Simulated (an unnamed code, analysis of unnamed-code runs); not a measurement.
# V_O (F centre) (+1) in a 108-atom cell of Li2O (Fm-3m)

Aim: the structure, spin and electronic states of V_O (F centre) in Li2O (Fm-3m) with charge +1. The model is a cell of 108 host atoms with 1 O taken out.

Method: plane-wave PAW DFT, PBE; relaxation and single points of a defect supercell at fixed charge in a uniform background, in the unnamed code.

**1. Starting point**

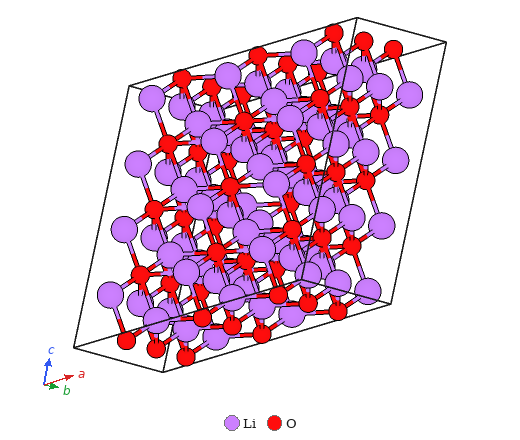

The starting structure, seen slightly off an axis (lithium purple, oxygen red). Some periodic images of atoms are drawn too.

The cell holds 107 atoms: 72 Li and 35 O. Cell: a = 9.813 Å, b = 9.813 Å, c = 13.084 Å, α = 60.0°, β = 60.0°, γ = 60.0°. It derives from Li2O (space group Fm-3m). Nearest the centre at fractional (0.667, 0.333, 0.500): Li40 at 2.00 Å, Li43 at 2.00 Å, Li92 at 2.00 Å, Li89 at 2.00 Å, Li76 at 2.00 Å, Li80 at 2.00 Å, Li56 at 2.00 Å, Li52 at 2.00 Å. The cell carries charge +1.

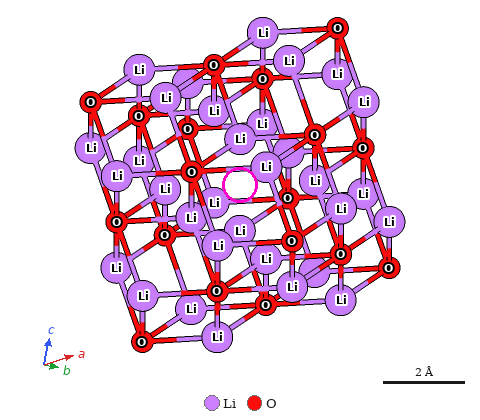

The atoms within 5 Å of the centre. A ring marks the centre wherever it is empty.

The host's dielectric constants go in as inputs: 2.92 for the electrons alone, 7.83 with the ions, from a response run on this crystal (DFPT, PBE) at that run's own cell.

The cell's shortest repeat is 9.8 Å.

The run is spin-polarised, with the moment locked to 1 μB.

**2. Relaxation, PBE**

Random displacements of about 0.05 Å break the site symmetry at the start, so that the relaxation can reach a distorted minimum if there is one. Forces are taken at the zone centre alone. The cell holds 1 electron fewer than the neutral one, with a uniform background that keeps it neutral on the whole. The electron count is odd, so at least one spin is unpaired; this run locks the moment at 1 μB.

qp1_M1.relax_smeared/input.yaml reads:

```yaml
crystal:
  lattice:
    - [0.0, 2.31286717, 2.31286717]
    - [2.31286717, 0.0, 2.31286717]
    - [2.31286717, 2.31286717, 0.0]
  atoms:
    - { symbol: Li, position: [0.75, 0.75, 0.75] }
    - { symbol: Li, position: [0.25, 0.25, 0.25] }
    - { symbol: O, position: [0.0, 0.0, 0.0] }
  supercell: [3, 3, 4]
  defects: [{ vacancy: 92 }]
total_charge: 1
basis:
  ecutwfc: 420
  xc_grid: 2
hamiltonian:
  xc: pbe
kpoints:
  mp_grid: { grid: [1, 1, 1] }
magnetization:
  spin_polarized: true
  initial_magnetization: 1
  spin_locking: { lock_magnetization: hard }
scf:
  occupations: { method: fermi_dirac, width: 0.01 }
  max_iter: 80
output:
  forces: true
  charged_corrections: { epsilon: 2.92, static_epsilon: 7.83 }
relax:
  f_tol: 0.01
  max_steps: 80
  random_displacement: { amplitude: 0.05, seed: 7 }
checkpoint:
  write: "../qp1_M1.relax_smeared.run"
  compress: false
  write_wavefunctions: true
  write_every: 100000
```

On the command line:

```bash
$ dft run input.yaml --threads 4 --pin off --max-ram 7536MiB --backend cpu --events-out ev --progress --plain --runs-dir out
```

Numbers of over 12 decimals in the logs are rounded to 6 here.

The log of the run:

```text
[... repeated set-up lines and file paths are left out, and long positions are rounded to six places ...]
Engine: dft, x86_64-unknown-linux-gnu
Pseudopotentials: kind: paw
Pseudopotential: Li, paw, valence charge 3, recommended cutoff 420 eV (normal), Li.paw
Pseudopotential: O, paw, valence charge 6, recommended cutoff 420 eV (normal), O.paw
Functional definition: PBE
  parameter kappa = 0.804
  parameter beta = 0.066725
  exchange = pbe_x(kappa = kappa, mu = beta*pi^2/3)
  correlation = pbe_c(beta = beta)
Crystal: 107 atoms, lattice volume = 890.809 Å³
Basis set: ecut = 420 eV, 17457 PW (Γ), exchange–correlation on 144×144×180 points (8 copies of the dense FFT grid, shifted against one another)
Bands: 320, of which v1, the nominal top of the filled ones, is band 213 counted from 1 (212 counted from 0)
Symmetry: 1 space group operations
k-points: 1
Non-local potential: Li, projectors of the file, l = 0: 3, l = 1: 2, l = 2: 1
Non-local potential: O, projectors of the file, l = 0: 2, l = 1: 2, l = 2: 1
PAW form: soft (Blöchl's): semilocal exchange-correlation on the pseudo side does not see the compensation charge
PAW one-centre angular grid: Li, 110 points (default); XC on 64 Gauss nodes
PAW one-centre angular grid: O, 110 points (default); XC on 64 Gauss nodes
Initial density: superposition of atomic densities (chi_scale 0.1, normalization cell, long waves kept (reshape's long-wave potential 0.46 eV rms))
Starting moments: Σ|m| = 1 μB on 107 of 107 sites
Initial wavefunctions: pseudopotential atomic-orbital guess
Functional: x = pbe(κ = 0.804, μ = 0.219515), c = pbe(β = 0.066725)
SCF iter   1: F=—  HF=-34708.101563 eV  |F-HF|=—  |Δ(HF+E_count)|=         —  Δρ=2.48e-2 (↑2.28e-2 ↓2.48e-2)  dr2=1.54e1  dr2_m=7.19e-2  M=1.000 μB ∫|m|=1.019 μB  β_m=0.30  ethr=3.10e-3  ⟨swp⟩=5.0  Hψ=2488  notcnv=0  defer=140
preconditioner: auto → Resta (q_TF=auto, 2.412 Å⁻¹)  ε∞=3.0  [insulator: Δε(μ)=0.741 eV  Ē_g=14.848 eV  σ=0.010 eV  W_gap=1.00  n_scr=214 (ndim 8)  ℏωp=20.9 eV  f_vac=0.000  D(μ)=0.00/eV (n_scr^D=0)  ε∞_Penn≈3.0]
spin=Collinear: Resta preconditioning applied to the charge; magnetization (m = ρ↑ − ρ↓) channel mixes plain (no charge-response kernel on spin).
SCF iter   2: F=—  HF=-34706.325255 eV  |F-HF|=—  |Δ(HF+E_count)|=    1.78e0  Δρ=1.87e-2 (↑1.73e-2 ↓1.87e-2)  dr2=8.86e0  dr2_m=3.92e-2  M=1.000 μB ∫|m|=1.020 μB  β_m=0.65  ethr=3.10e-3  ⟨swp⟩=2.0  Hψ=741  notcnv=0  defer=187
SCF iter   3: F=—  HF=-34706.721865 eV  |F-HF|=—  |Δ(HF+E_count)|=   3.97e-1  Δρ=3.02e-3 (↑2.99e-3 ↓3.02e-3)  dr2=3.39e-1  dr2_m=1.63e-4  M=1.000 μB ∫|m|=1.038 μB  β_m=0.61  ethr=2.09e-3  ⟨swp⟩=2.5  Hψ=653  notcnv=0  defer=206
SCF iter   4: F=—  HF=-34706.746058 eV  |F-HF|=—  |Δ(HF+E_count)|=   2.42e-2  Δρ=1.32e-3 (↑1.26e-3 ↓1.32e-3)  dr2=4.16e-2  dr2_m=1.46e-4  M=1.000 μB ∫|m|=1.037 μB  β_m=0.74  ethr=7.98e-5  ⟨swp⟩=2.0  Hψ=875  notcnv=0  defer=206
SCF iter   5: F=—  HF=-34706.784343 eV  |F-HF|=—  |Δ(HF+E_count)|=   3.83e-2  Δρ=5.09e-4 (↑5.00e-4 ↓5.09e-4)  dr2=6.50e-3  dr2_m=7.96e-6  M=1.000 μB ∫|m|=1.035 μB  β_m=0.73  ethr=9.80e-6  ⟨swp⟩=3.0  Hψ=729  notcnv=0  defer=206
SCF iter   6: F=—  HF=-34706.787697 eV  |F-HF|=—  |Δ(HF+E_count)|=   3.35e-3  Δρ=2.38e-4 (↑2.38e-4 ↓2.38e-4)  dr2=1.36e-3  dr2_m=2.92e-7  M=1.000 μB ∫|m|=1.035 μB  β_m=0.63  ethr=1.53e-6  ⟨swp⟩=2.0  Hψ=720  notcnv=0  defer=206
SCF iter   7: F=—  HF=-34706.788234 eV  |F-HF|=—  |Δ(HF+E_count)|=   5.36e-4  Δρ=4.29e-5 (↑4.29e-5 ↓4.27e-5)  dr2=4.16e-5  dr2_m=1.06e-7  M=1.000 μB ∫|m|=1.035 μB  β_m=0.82  ethr=3.20e-7  ⟨swp⟩=2.5  Hψ=807  notcnv=0  defer=206
SCF iter   8: F=—  HF=-34706.788358 eV  |F-HF|=—  |Δ(HF+E_count)|=   1.24e-4  Δρ=2.31e-5 (↑2.29e-5 ↓2.31e-5)  dr2=1.55e-5  dr2_m=3.89e-9  M=1.000 μB ∫|m|=1.035 μB  β_m=0.68  ethr=9.80e-9  ⟨swp⟩=2.0  Hψ=704  notcnv=0  defer=206
SCF iter   9: F=-34706.788360 eV  HF=-34706.788360 eV  |F-HF|=6.00e-7  |Δ(HF+E_count)|=   2.07e-6  Δρ=4.67e-6 (↑4.65e-6 ↓4.67e-6)  dr2=5.53e-7  dr2_m=1.33e-9  M=1.000 μB ∫|m|=1.035 μB  ethr=5.88e-10  ⟨swp⟩=2.0  Hψ=1354  notcnv=0
SCF 1 converged in 9 iterations: F = -34706.788360 eV  dr2 = 5.53e-7
  greatest PAW one-centre occupation: 1.000 electrons in one spin orbital (limit 2), on the Li atom at site 46 (counted from 0), in its partial waves of l = 0
relax step   1: F+E_penalty+E_count = -34706.78836018 eV  Δ(F+E_penalty+E_count) = +0.000e0 eV  max|allowed force component| = 1.152e0 eV/Å  Δτ_max = 0.0000 Å  (9 SCF iters, dr2 threshold 2.50e-6 eV, accepted)
[... the SCF cycles and remarks between the steps are left out from here to the last step ...]
relax step   2: F+E_penalty+E_count = -34708.27734063 eV  Δ(F+E_penalty+E_count) = -1.489e0 eV  max|allowed force component| = 5.960e-1 eV/Å  Δτ_max = 0.1468 Å  (6 SCF iters, dr2 threshold 8.29e-5 eV, accepted)
relax step   3: F+E_penalty+E_count = -34708.76412841 eV  Δ(F+E_penalty+E_count) = -4.868e-1 eV  max|allowed force component| = 6.138e-2 eV/Å  Δτ_max = 0.0786 Å  (6 SCF iters, dr2 threshold 2.22e-5 eV, accepted)
relax step   4: F+E_penalty+E_count = -34708.77288547 eV  Δ(F+E_penalty+E_count) = -8.757e-3 eV  max|allowed force component| = 6.534e-3 eV/Å  Δτ_max = 0.0155 Å  (6 SCF iters, dr2 threshold 2.35e-7 eV, accepted)
iter 1 solved again at ethr=3.22e-11 eV; its pass at ethr=3.10e-3 eV (dr2=1.37e-7 eV) is discarded
SCF iter   1: F=—  HF=-34708.772885 eV  |F-HF|=—  |Δ(HF+E_count)|=         —  Δρ=2.87e-6 (↑2.65e-6 ↓2.87e-6)  dr2=1.36e-7  dr2_m=7.36e-10  M=1.000 μB ∫|m|=1.026 μB  β_m=0.30  ethr=3.22e-11  ⟨swp⟩=1.0  Hψ=1769  notcnv=0  defer=207
SCF iter   2: F=-34708.772886 eV  HF=-34708.772885 eV  |F-HF|=7.44e-8  |Δ(HF+E_count)|=   4.83e-8  Δρ=1.93e-6 (↑1.75e-6 ↓1.93e-6)  dr2=5.65e-8  dr2_m=4.16e-10  M=1.000 μB ∫|m|=1.026 μB  ethr=2.35e-11  ⟨swp⟩=2.0  Hψ=1252  notcnv=0
SCF 5 converged in 2 iterations: F = -34708.772886 eV  dr2 = 5.65e-8
relax step   5: F+E_penalty+E_count = -34708.77288550 eV  Δ(F+E_penalty+E_count) = -3.269e-8 eV  max|allowed force component| = 6.530e-3 eV/Å  Δτ_max = 0.0000 Å  (2 SCF iters, accepted)
NSCF: frozen V_eff on 1 k-points
the band table was solved once a step of the walk had ended and its energy, with any forces and stress, was formed, with the checks that follow a solve (2886 applications of the Hamiltonian). They found nothing against the state; [...]
SCF converged after 2 iterations
Magnetization: 1.0000 μB (213.0000 up, 212.0000 down)
Absolute magnetization: 1.0268 μB (∫|ρ↑−ρ↓|, with the PAW one-centre terms)
Spin contamination: 0.0020 ħ² per cell (⟨S²⟩ above its minimum at these occupations)
Per-site moments (μB) at R_I (Å): [(0.000242607, 0.824226), (2.0725324041922166e-5, 0.821415), (-4.85686387974819e-6, 0.814898), [... 104 left out ...]
Free energy (F): -34708.772886 eV
Harris-Foulkes:  -34708.772885 eV  (|F-HF|=7.44e-8)
Internal energy: -34708.772886 eV  (E = F + TS)
E sigma→0 (E₀):  -34708.772886 eV
Fermi energy:    5.254826 (↑ 6.316989, ↓ 4.421673) eV
--- Per-component energies (eV) ---
  E_band       = -6273.547299
  E_kinetic    = 7830.485555
  E_local      = -20747.095567  (includes V_loc(G=0)·N_el)
  E_nonlocal   = -699.930253
  E_hartree    = 6947.259693
  E_xc         = -3429.189610
  E_vxc        = -4388.554102  (∫ρ·V_xc dr)
  E_paw        = -7049.431733  (= ΣΔE_a)
  E_vpaw       = -2163.065077  (= ΣTr[D̂ρ^β])
  E_aug_tail   = 0.090813  (compensation charges beyond the density's cutoff)
  E_ewald      = -17560.961784
  E_smearing   = -0.000000  (= −TS)
  E_closure    = -0.000000  (closes the sum)
  E_deformation_potential = 17.140299  (in the stress; not in F)
  Σ components = -34708.772886   (vs F -34708.772886, Δ=0.00e0)
--- Forces (eV/Å), atoms counted from 1 ---
  atom   1  Li     0.00389133    -0.00010681    -0.00364365
  atom   2  Li    -0.00166071    -0.00116225     0.00182169
  [... 37 atoms left out ...]
  atom  40  Li     0.00039894     0.00218672    -0.00358062
  [... 2 atoms left out ...]
  atom  43  Li     0.00452793     0.00027018    -0.00340407
  [... 8 atoms left out ...]
  atom  52  Li     0.00069673     0.00302820    -0.00331512
  [... 3 atoms left out ...]
  atom  56  Li    -0.00123894    -0.00341096     0.00307311
  [... 19 atoms left out ...]
  atom  76  Li     0.00130630     0.00063706    -0.00099194
  [... 3 atoms left out ...]
  atom  80  Li    -0.00227781    -0.00095576     0.00185649
  [... 8 atoms left out ...]
  atom  89  Li    -0.00120532    -0.00126701     0.00443876
  [... 2 atoms left out ...]
  atom  92  Li    -0.00133209    -0.00089736     0.00441300
  [... 2 atoms left out ...]
  atom  95  O     -0.00001177     0.00171947    -0.00115493
  [... 8 atoms left out ...]
  atom 104  O      0.00089606     0.00031071     0.00009439
  [... 3 atoms left out ...]
  max |Σ_I F_I| component: 2.00e-5 eV/Å
--- Charged-cell corrections in eV (Makov–Payne, q = +1.000 e, ε = 7.830) ---
  F (periodic)     = -34708.772886  (uncorrected; the corrections below are reported, never added to it)
  E_corr1          = +0.271626  (monopole, q²α_M/2εL)
  F Makov-Payne    = -34708.501260  (F + E_corr1; no measured alignment; for a localised charge, not one spread in a band: unchecked)
  no potential alignment in this run, which stands beside a crystal: run the host's input off dft write-host-input, and read the two finished runs by dft place-levels (neither reads a slab, a wire or a sheet, whose cell leaves a vacuum)
--- Band table (eV) ---
  k-point 0 ↑: bands = ["-40.2748", "-40.2471", "-40.2449", "-40.2438", [... 312 left out ...] "15.9328", "15.9425", "15.9897", "15.9982"]
  k-point 0 ↓: bands = ["-40.2509", "-40.2227", "-40.2209", "-40.2194", [... 312 left out ...] "15.9361", "15.9460", "15.9960", "16.0017"]
--- Relaxed structure (5 steps of the walk, 5 accepted, 0 SCFs on fresh bases) ---
  F+E_penalty+E_count = -34708.77288550 eV   max|allowed force component| = 6.530e-3 eV/Å
  atoms:
    - { symbol: Li, position: [0.250455, 0.250319, 0.187091] }
    - { symbol: Li, position: [0.084151, 0.084143, 0.060198] }
    [... 37 atoms left out ...]
    - { symbol: Li, position: [0.575099, 0.242484, 0.431834] }
    [... 2 atoms left out ...]
    - { symbol: Li, position: [0.575470, 0.242764, 0.704686] }
    [... 8 atoms left out ...]
    - { symbol: Li, position: [0.574976, 0.607393, 0.431668] }
    [... 3 atoms left out ...]
    - { symbol: Li, position: [0.392815, 0.424931, 0.568366] }
    [... 19 atoms left out ...]
    - { symbol: Li, position: [0.939821, 0.242427, 0.431693] }
    [... 3 atoms left out ...]
    - { symbol: Li, position: [0.757606, 0.060161, 0.568347] }
    [... 8 atoms left out ...]
    - { symbol: Li, position: [0.757117, 0.424608, 0.295369] }
    [... 2 atoms left out ...]
    - { symbol: Li, position: [0.757475, 0.424920, 0.568198] }
    [... 2 atoms left out ...]
    - { symbol: O, position: [0.666315, 0.333739, 0.749458] }
    [... 8 atoms left out ...]
    - { symbol: O, position: [0.666268, 0.666696, 0.500023] }
    [... 3 atoms left out ...]
```

Run time: 36 s. Hardware: 4 threads of Intel Xeon Platinum 8488C (Sapphire Rapids), shared host; peak memory 2 GiB.

Relaxation path:

```tsv
step	energy less that of the first step (eV)	largest force component (eV/Å)
1	0.0000	1.1516
2	-1.4890	0.5960
3	-1.9758	0.0614
4	-1.9845	0.0065
5	-1.9845	0.0065
```

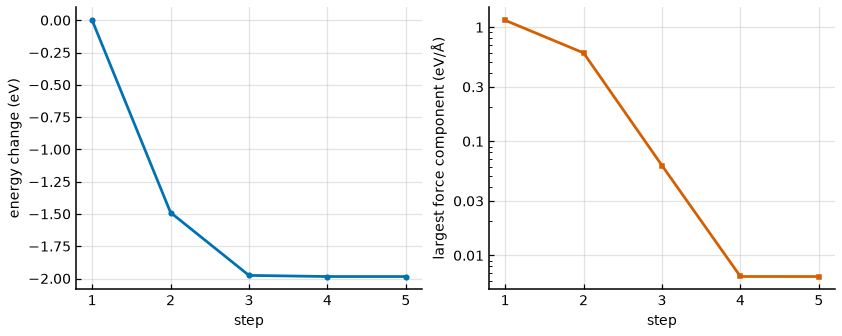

Energy and largest force along the relaxation.

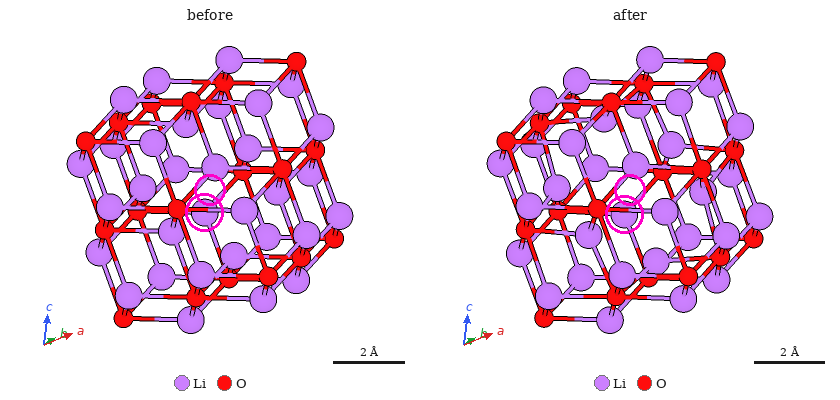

Before and after: the atoms that start within 5 Å of the centre. Li52, which moves most, is ringed if it is among them. A ring with no atom in it marks the empty centre.

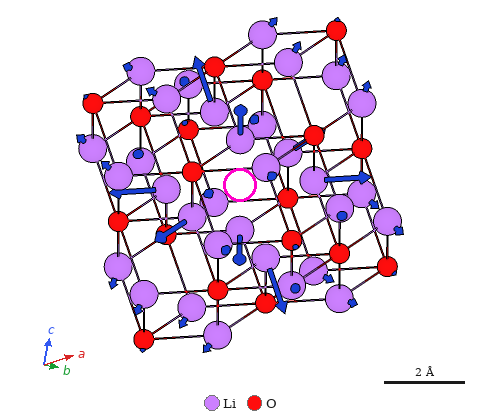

Displacements in the relaxation from the typed sites near the centre, exaggerated, the mean shift taken out; the longest in the cell stands for 0.19 Å. A ring marks the centre wherever it is empty.

The atoms that moved most (Å, from the sites as typed, ahead of the random displacement, the mean shift of all atoms taken out):

```tsv
atom	dx	dy	dz	length
Li52	0.110	-0.110	0.109	0.190
Li80	-0.110	0.109	-0.108	0.189
Li76	-0.109	0.109	0.108	0.188
Li56	0.109	-0.109	-0.108	0.188
Li40	-0.107	-0.107	-0.109	0.187
Li92	0.107	0.107	0.109	0.187
Li43	0.106	0.107	-0.105	0.183
Li89	-0.106	-0.107	0.104	0.183
```

The largest force component ends at 0.0065 eV/Å, within the tolerance of 0.01 eV/Å. The energy fell by 1.98 eV, counted from the randomly displaced start.

Neighbours of the ideal centre at the end:

```tsv
atom	distance (Å)
Li89	2.186
Li43	2.187
Li76	2.189
Li80	2.189
Li40	2.190
Li92	2.190
Li56	2.194
Li52	2.196
```

[end of part 1 of 2]

[Logs are printed without paths, hosts, clocks, repeated set-up lines and the standing remarks that a program may print on its own settings, such as how far it seeks lower states.]

[Hosts, paths, dates, database ids (printed as entryN), source tags and the programs' standing remarks are cut or masked in the printed files.]

[A defect's name tells the site on which it was built; relaxed atoms can leave that site.]

[For some hosts the program warned that the k-mesh of the response run may be too coarse for force constants and the static dielectric constant; such warnings are not shown here.]
